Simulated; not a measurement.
# Electronic density of states of HgIBr bilayer

HgIBr bilayer; a = 4.363 Å in the plane. Calculated with the PBEsol functional (a plane-wave cutoff of 420 eV and 6 × 6 × 1 k-points). The curves are smoothed (Gaussian, σ = 0.17 eV). Zero is the top of the valence band. Much of the empty weight without a curve is what the projection leaves unassigned; the run counts them as Hg 6p, though other empty shells have a part in them.

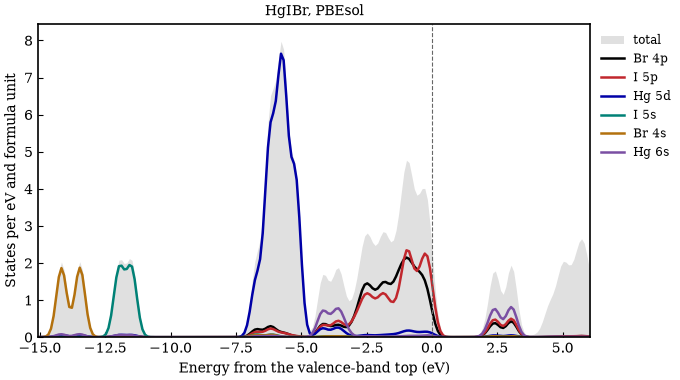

The uppermost 1 eV of the filled states is a mix of I 5p (53 %) and Br 4p (41 %). Above the gap of 2.1 eV, the first 1.5 eV of empty states are a mix of Hg 6s (42 %), I 5p (26 %) and Br 4p (22 %). The tallest filled peak in the plot stands near −5.8 eV and is almost purely Hg 5d (95 %). Four groups of filled states stand apart in the plot, at least 0.5 eV from each other: 12 electrons per formula unit between −4.5 and 0.0 eV (Br 4p and I 5p lead), 10 electrons per formula unit between −7.0 and −5.0 eV (Hg 5d leads), 2 electrons per formula unit between −12.3 and −11.2 eV (I 5s leads) and 2 electrons per formula unit between −14.5 and −13.2 eV (Br 4s leads).

PBEsol puts filled localised shells such as Hg 5d too high; measured ones lie deeper as a rule. PBEsol as a rule gives too small a gap. Spin–orbit coupling is left out; it splits the Hg 5d level in two, over 1 eV apart.

Measured cost: 44 s on 4 threads of Intel Xeon Platinum 8259CL at 2.50GHz (Skylake/Cascade Lake), shared host (SCF, states at listed k-points, fields at the nuclei and DOS, PBEsol, HgIBr, 6 atoms, k-mesh 6×6×1, cutoff 420 eV).
